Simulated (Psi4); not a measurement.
# C3H9N (SMILES CN(C)C): a chain of runs

Aim: a structure relaxation (HF/def2-SVP), then the harmonic vibrations of C3H9N. Input form: an ASE script.

The calculation is run with Psi4 1.11.

**What was measured.**

NIST CCCBDB quotes, for the gas: dipole moment 0.61 D.

The runs below are set against these values where they give the same quantity.

## Step 1: Starting point

The species is C3H9N (13 atoms), meant as a singlet with charge 0. As SMILES, `CN(C)C`. All atoms were displaced at random from a relaxed shape. The run starts from this shape.

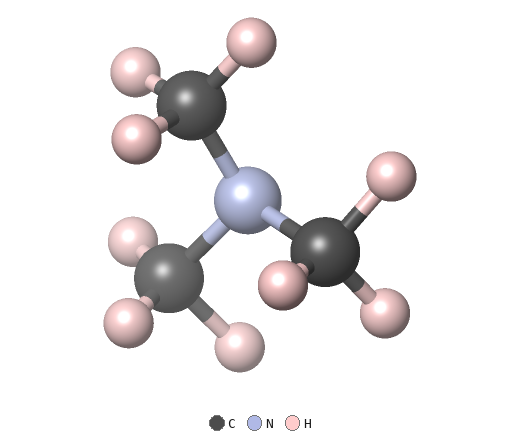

The structure, seen from a chosen angle (carbon dark grey, nitrogen light blue, hydrogen pink).

## Step 2: A geometry optimisation at HF/def2-SVP (density fitting) (run 1)

File run_ase.py:

```python
import numpy as np
from ase.calculators.psi4 import Psi4
from ase import Atoms
from ase.optimize import BFGS

atoms = Atoms(['C', 'N', 'C', 'C', 'H', 'H', 'H', 'H', 'H', 'H', 'H', 'H', 'H'], positions=[
    [-0.583331, 1.005664, -0.748363],
    [-0.351342, -0.006575, 0.183785],
    [0.593616, 0.448923, 1.188729],
    [0.002842, -1.349664, -0.462389],
    [-1.324358, 0.677272, -1.550947],
    [-0.759204, 1.926100, -0.353035],
    [0.441197, 1.119530, -1.294064],
    [0.197078, 1.226998, 1.682055],
    [1.546195, 0.392906, 0.844378],
    [0.505870, -0.547114, 1.969787],
    [-0.997919, -1.596024, -1.113827],
    [-0.097889, -2.177593, 0.322215],
    [0.876227, -1.320961, -0.886701],
])
calc = Psi4(atoms=atoms, method='hf', basis='def2-SVP', memory='1600MB', num_threads=1, charge=0, multiplicity=1, label='psi4-calc')
atoms.calc = calc

opt = BFGS(atoms)
done = opt.run(fmax=0.01, steps=60)
print('converged:', done)
for s, p in zip(atoms.symbols, atoms.positions):
    print(f'{s:2s} {p[0]:12.6f} {p[1]:12.6f} {p[2]:12.6f}')
```

On the command line:

```bash
$ python run_ase.py
```

psi4-calc.dat:

```text
[...]
  Running in c1 symmetry.
[...]
  Nuclear repulsion =  139.000839336364976
[...]
  Multiplicity = 1
[...]
  Nalpha       = 17
  Nbeta        = 17
[...]
    Number of basis functions: 101
[...]
   @DF-RHF iter   1:  -173.03851649053013   -3.76532e-01   3.88373e-03 ADIIS/DIIS
[...]
   @DF-RHF iter  10:  -173.14699829056926   -4.29168e-12   3.25303e-09 DIIS
[...]
    Orbital Energies [Eh]
    ---------------------
    Doubly Occupied:
       1A    -15.535377     2A    -11.244658     3A    -11.244647
       4A    -11.244591     5A     -1.215172     6A     -0.942431
       7A     -0.942384     8A     -0.795927     9A     -0.641502
      10A     -0.632815    11A     -0.632618    12A     -0.542663
      13A     -0.542391    14A     -0.516098    15A     -0.505869
      16A     -0.505806    17A     -0.344953
[...]
  @DF-RHF Final Energy:  -173.14699829056926
   => Energetics <=
    Nuclear Repulsion Energy =            139.0008393363649759
    One-Electron Energy =                -508.2358695086686566
    Two-Electron Energy =                 196.0880318817344516
    Total Energy =                       -173.1469982905692575
[...]
 Multipole Moments:
 ------------------------------------------------------------------------------------
     Multipole            Electronic (a.u.)      Nuclear  (a.u.)        Total (a.u.)
 ------------------------------------------------------------------------------------
 L = 1.  Multiply by 2.5417464519 to convert [e a0] to [Debye]
 Dipole X            :         -1.0933210            1.3065097            0.2131888
 Dipole Y            :         -0.1040756            0.1240127            0.0199371
 Dipole Z            :          0.5343420           -0.6369311           -0.1025891
 Magnitude           :                                                    0.2374268
[...]
  -Total Gradient:
     Atom            X                  Y                   Z
    ------   -----------------  -----------------  -----------------
       1        0.000034189240    -0.000063943827     0.000064413886
       2       -0.000079906291    -0.000066444188     0.000070784803
       3       -0.000011571980     0.000011771670     0.000007074596
       4       -0.000030982334    -0.000049880874    -0.000015520126
       5        0.000039152168     0.000149642559     0.000065898213
       6        0.000054777345     0.000043663722    -0.000153978924
       7       -0.000050826768     0.000029570953    -0.000029670809
       8       -0.000027041126     0.000027056307     0.000051612532
       9        0.000012914264     0.000009488643    -0.000000978181
      10       -0.000011688752    -0.000034078994    -0.000051067741
      11       -0.000031913135    -0.000115860465     0.000003537332
      12        0.000081515842     0.000031411719     0.000005460854
[...]
```

On the terminal:

```text
Step     Time          Energy          fmax
BFGS:    0 hh:mm:ss    -4709.174892       10.985900
BFGS:    1 hh:mm:ss    -4711.098967        3.057184
BFGS:    2 hh:mm:ss    -4711.369631        1.711550
BFGS:    3 hh:mm:ss    -4711.482787        1.364462
BFGS:    4 hh:mm:ss    -4711.522831        0.650249
BFGS:    5 hh:mm:ss    -4711.551706        0.309265
BFGS:    6 hh:mm:ss    -4711.557223        0.240389
BFGS:    7 hh:mm:ss    -4711.563585        0.147756
BFGS:    8 hh:mm:ss    -4711.564755        0.076358
BFGS:    9 hh:mm:ss    -4711.565587        0.069244
BFGS:   10 hh:mm:ss    -4711.566196        0.071130
BFGS:   11 hh:mm:ss    -4711.566934        0.075177
BFGS:   12 hh:mm:ss    -4711.567459        0.059821
BFGS:   13 hh:mm:ss    -4711.567887        0.066932
BFGS:   14 hh:mm:ss    -4711.568352        0.075128
BFGS:   15 hh:mm:ss    -4711.568948        0.064211
BFGS:   16 hh:mm:ss    -4711.569453        0.057528
BFGS:   17 hh:mm:ss    -4711.569686        0.027290
BFGS:   18 hh:mm:ss    -4711.569755        0.018487
BFGS:   19 hh:mm:ss    -4711.569783        0.016245
BFGS:   20 hh:mm:ss    -4711.569799        0.011448
BFGS:   21 hh:mm:ss    -4711.569809        0.008699
converged: True
C     -0.521117     0.991268    -0.814422
N     -0.375536    -0.051367     0.168234
C      0.539238     0.293649     1.225640
C     -0.104970    -1.340581    -0.413897
H     -1.302396     0.728481    -1.528834
H     -0.815229     1.924474    -0.332281
H      0.403431     1.184143    -1.383128
H      0.228598     1.224569     1.702157
H      1.577114     0.423814     0.877240
H      0.539764    -0.484932     1.989648
H     -0.887384    -1.603055    -1.127480
H     -0.093884    -2.107476     0.361723
H      0.861351    -1.383527    -0.942978
```

Run time: 24 s. Hardware: 1 thread of Intel Xeon 6975P-C (Granite Rapids), shared host; peak memory 0.3 GiB.

Step by step:

```tsv
step	energy from the first frame kept (eV)	largest force (eV/Å)
0	0.0000	10.9859
1	-1.9241	3.0572
2	-2.1947	1.7116
3	-2.3079	1.3645
4	-2.3479	0.6503
5	-2.3768	0.3093
6	-2.3823	0.2404
7	-2.3887	0.1478
8	-2.3899	0.0764
9	-2.3907	0.0692
10	-2.3913	0.0711
11	-2.3920	0.0752
12	-2.3926	0.0598
13	-2.3930	0.0669
14	-2.3935	0.0751
15	-2.3941	0.0642
16	-2.3946	0.0575
17	-2.3948	0.0273
18	-2.3949	0.0185
19	-2.3949	0.0162
20	-2.3949	0.0115
21	-2.3949	0.0087
```

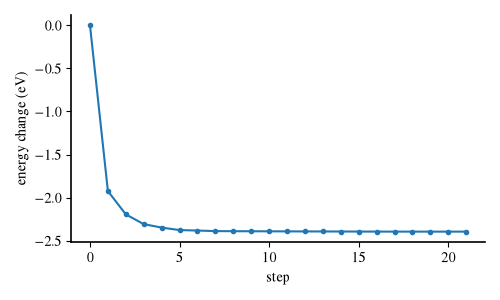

Energy along the run.

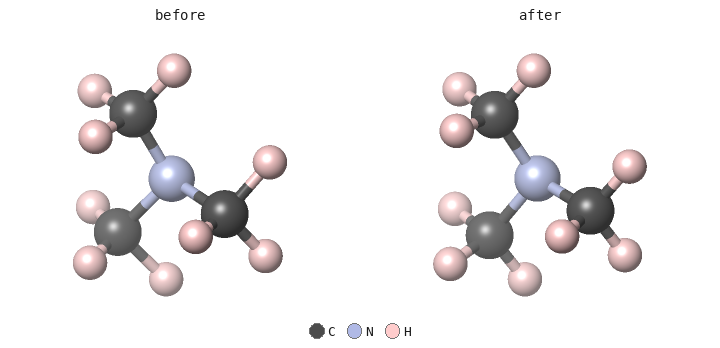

Before and after, at one scale.

After the run. Bond lengths: C1–N2 1.440 Å, N2–C3 1.440 Å, N2–C4 1.440 Å, C1–H5 1.091 Å, C1–H6 1.091 Å, C1–H7 1.102 Å, C3–H8 1.091 Å, C3–H9 1.103 Å, C3–H10 1.091 Å, C4–H11 1.091 Å, C4–H12 1.091 Å, C4–H13 1.103 Å. Some angles: C1–N2–C3 113.1°, C1–N2–C4 113.0°, C3–N2–C4 113.1°, N2–C1–H5 110.2°, N2–C1–H6 110.2°, N2–C1–H7 113.2°, N2–C3–H8 110.1°, N2–C3–H9 113.2°, N2–C3–H10 110.1°, N2–C4–H11 110.2°.

## Step 3: Vibrational wavenumbers at HF/def2-SVP (density fitting) (run 2)

File run.py:

```python
import numpy as np
from ase.calculators.psi4 import Psi4
from ase import Atoms
from ase.vibrations import Vibrations

atoms = Atoms(['C', 'N', 'C', 'C', 'H', 'H', 'H', 'H', 'H', 'H', 'H', 'H', 'H'], positions=[
    [-0.497192, 1.031003, -0.814601],
    [-0.351610, -0.011632, 0.168056],
    [0.563164, 0.333384, 1.225461],
    [-0.081044, -1.300846, -0.414075],
    [-1.278471, 0.768216, -1.529012],
    [-0.791304, 1.964209, -0.332459],
    [0.427356, 1.223878, -1.383306],
    [0.252523, 1.264304, 1.701979],
    [1.601039, 0.463549, 0.877062],
    [0.563689, -0.445198, 1.989469],
    [-0.863458, -1.563320, -1.127659],
    [-0.069959, -2.067741, 0.361544],
    [0.885276, -1.343792, -0.943156],
])
calc = Psi4(atoms=atoms, method='hf', basis='def2-SVP', memory='1600MB', num_threads=1, charge=0, multiplicity=1, label='c3h9n')
atoms.calc = calc

vib = Vibrations(atoms, delta=0.02)
vib.run()
vib.summary()
```

On the command line:

```bash
$ python run.py
```

c3h9n.dat, shortened:

```text
[...]
  Running in c1 symmetry.
[...]
  Nuclear repulsion =  139.045567318860947
[...]
  Multiplicity = 1
[...]
  Nalpha       = 17
  Nbeta        = 17
[...]
    Number of basis functions: 101
[...]
   @DF-RHF iter   1:  -173.03832840864749   -3.70935e-01   3.88756e-03 DIIS/ADIIS
[...]
   @DF-RHF iter  10:  -173.14691321078433   -4.63274e-12   4.72664e-09 DIIS
[...]
  @DF-RHF Final Energy:  -173.14691321078433
   => Energetics <=
    Nuclear Repulsion Energy =            139.0455673188609467
    One-Electron Energy =                -508.3246601923963226
    Two-Electron Energy =                 196.1321796627510423
    Total Energy =                       -173.1469132107843336
[...]
 Multipole Moments:
 ------------------------------------------------------------------------------------
     Multipole            Electronic (a.u.)      Nuclear  (a.u.)        Total (a.u.)
 ------------------------------------------------------------------------------------
 L = 1.  Multiply by 2.5417464519 to convert [e a0] to [Debye]
 Dipole X            :         -1.0895875            1.3065071            0.2169196
 Dipole Y            :         -0.1066218            0.1240109            0.0173891
 Dipole Z            :          0.5167983           -0.6210584           -0.1042601
 Magnitude           :                                                    0.2413020
[...]
  -Total Gradient:
     Atom            X                  Y                   Z
    ------   -----------------  -----------------  -----------------
       1       -0.000041521781    -0.000013576588     0.000051608475
       2        0.000527336808    -0.000491029515    -0.000292454717
       3        0.000119951760     0.000062142721     0.000086074635
       4        0.003896486077     0.000065483241    -0.004403836719
       5        0.000040487713     0.000140362570     0.000072656887
       6        0.000052471068     0.000033305606    -0.000149161257
       7       -0.000055066679    -0.000010145303     0.000006569023
       8       -0.000050213988     0.000020333715     0.000053292001
       9       -0.000034286746     0.000004980094     0.000001504963
      10       -0.000009756979    -0.000026805487    -0.000057366559
      11       -0.000821141550    -0.000111337377     0.000510157324
      12        0.001005225680     0.000042932455    -0.000397538902
[...]
```

On the terminal:

```text
---------------------
  #    meV     cm^-1
---------------------
  0    2.9i     23.0i
  1    2.1i     17.0i
  2    0.0i      0.4i
  3    0.1       0.8
  4    0.1       1.1
  5    1.1       9.1
  6   29.2     235.9
  7   32.7     264.0
  8   32.9     265.2
  9   44.8     361.2
 10   56.3     454.3
 11   56.6     456.4
 12  112.3     905.6
 13  143.2    1154.7
 14  143.2    1155.2
 15  143.6    1158.4
 16  150.0    1209.7
 17  150.1    1210.7
 18  162.9    1314.0
 19  179.1    1444.8
 20  179.3    1445.8
 21  193.3    1559.4
 22  193.4    1559.5
 23  196.8    1587.2
 24  196.8    1587.5
 25  198.1    1597.7
 26  198.2    1598.6
 27  199.9    1612.7
 28  200.6    1618.1
 29  200.7    1618.7
 30  382.2    3083.1
 31  382.3    3083.5
 32  384.2    3099.2
 33  398.9    3217.1
 34  398.9    3217.7
 35  399.8    3224.9
 36  404.6    3263.0
 37  405.4    3269.5
 38  405.4    3269.9
---------------------
Zero-point energy: 3.479 eV
```

It took 83 s on 1 thread of Intel Xeon 6975P-C (Granite Rapids), shared host; peak memory 0.4 GiB.

## Step 4: Summary of results

| quantity | value |
| --- | --- |
| run 1, HF/def2-SVP: total energy at the end | -173.14700 Eh |
| run 1, HF/def2-SVP: dipole moment | 0.60 D |
| run 1, HF/def2-SVP: HOMO energy | -9.39 eV |
| run 1, HF/def2-SVP: LUMO energy | 4.65 eV |
| run 1, HF/def2-SVP: HOMO–LUMO gap | 14.04 eV |

What this shows: The optimisation (run 1, HF/def2-SVP) took 21 steps and changed the energy by -2.395 eV. Experiment gives 0.61 D for the dipole moment (NIST CCCBDB), so the computed value is within 0.01 D.
